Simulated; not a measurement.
SnO2

The calculation's input:

```
crystal:
  lattice:
    - [3.2111798003, 0.0, 0.0]
    - [-1.6055899001, 2.7809632832, 0.0]
    - [0.0, 0.0, 10.33306317]
  atoms:
    - { symbol: Sn, position: [0.0, 0.0, 0.5] }
    - { symbol: Sn, position: [0.0, 0.0, 0.0] }
    - { symbol: O, position: [0.6666666667, 0.3333333333, 0.4066289729] }
    - { symbol: O, position: [0.6666666667, 0.3333333333, 0.0933710271] }
    - { symbol: O, position: [0.3333333333, 0.6666666667, 0.5933710271] }
    - { symbol: O, position: [0.3333333333, 0.6666666667, 0.9066289729] }
basis:
  ecutwfc: 520.0
kpoints:
  mp_grid: { grid: [12, 12, 4] }
hamiltonian:
  xc: pbe
  dispersion: d3bj
scf:
  occupations: { method: gaussian, width: 0.05 }
output:
  forces: true
  stress: true
  eigenvalues: true
  write_density: true
  write_potential: true
  elf: true
  volumetric_format: npy
```

Run with:

```sh
dft run input.yaml --threads 1 --pin off --max-ram 2048MiB --backend cpu --events-out ev --progress --plain --runs-dir out
```

Below, planes, directions and counts refer to the conventional cell (a = 3.21 Å, b = 3.21 Å, c = 10.33 Å, α = 90.00°, β = 90.00°, γ = 120.00°).

Space group P6₃/mmc; a structure from a database of computed crystals, not necessarily the ambient phase; changed on purpose from its base cell (shift of O3 along [0 0 1], its symmetry partners moved alike: +0.050 A in the relaxed cell; c/a of the conventional cell at fixed volume 3.2178); not relaxed (largest force 0.7 eV/Å); computed pressure about 4 GPa in this cell.

All numbers below come from an electronic-structure code, DFT PBE+D3(BJ), scalar-relativistic, plane waves, PAW.

The density is the valence pseudo-density of a PAW calculation; it isn't the true density close to the nuclei.

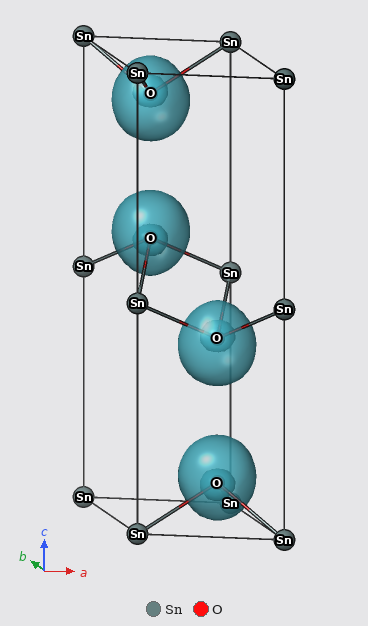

Figure 1. Isosurface of the ELF at 0.7 (cyan), seen at an oblique angle. Core shells and regions of very low density are left out. Sticks mark near contacts.

Identify the bonds, lone pairs and shells in this picture.

Answer. The ELF exceeds this value in four regions wrapped around O (the valence shell of each), counted in one cell of 6 atoms. Any copies at cell faces, edges or corners count once. Along the contacts the grid gives the following. Sn–O (2.09 Å): the ELF peaks at about 0.80 in the valence shell of O, 0.6 Å from its nucleus, and is about 0.25 at the midpoint; no localised pair shows between them.

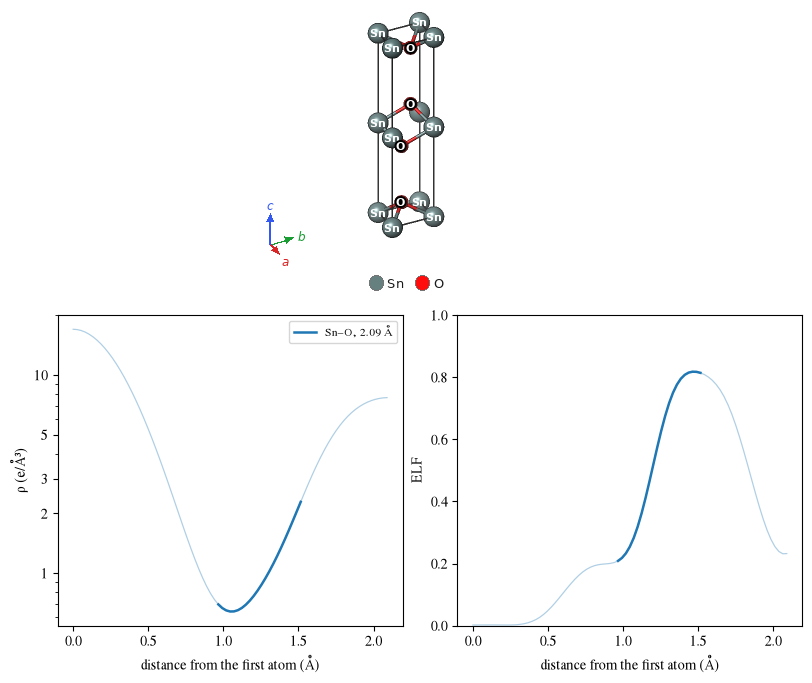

Figure 2. Valence pseudo-density and ELF along straight lines between neighbouring atoms. Thin, pale parts lie inside the atomic spheres. The structure is drawn too.

What can be read from the curves?

Answer. Sn–O (2.09 Å): ρ is about 0.64 e/Å³ halfway; the ELF peaks at about 0.80 in the valence shell of O, 0.6 Å from its nucleus, and is about 0.25 at the midpoint: no localised pair shows between them.

Metal or insulator at this level of theory?

Answer. It is gapped, with a Kohn–Sham gap of 2.2 eV on the k-point mesh, an upper bound to the gap of this method.

The PBE+D3(BJ) single point behind this (6 atoms in its input) took 4.2 s of wall time on one thread of AMD EPYC 9R45 (Zen 5). The host was shared, and the program was a development build.
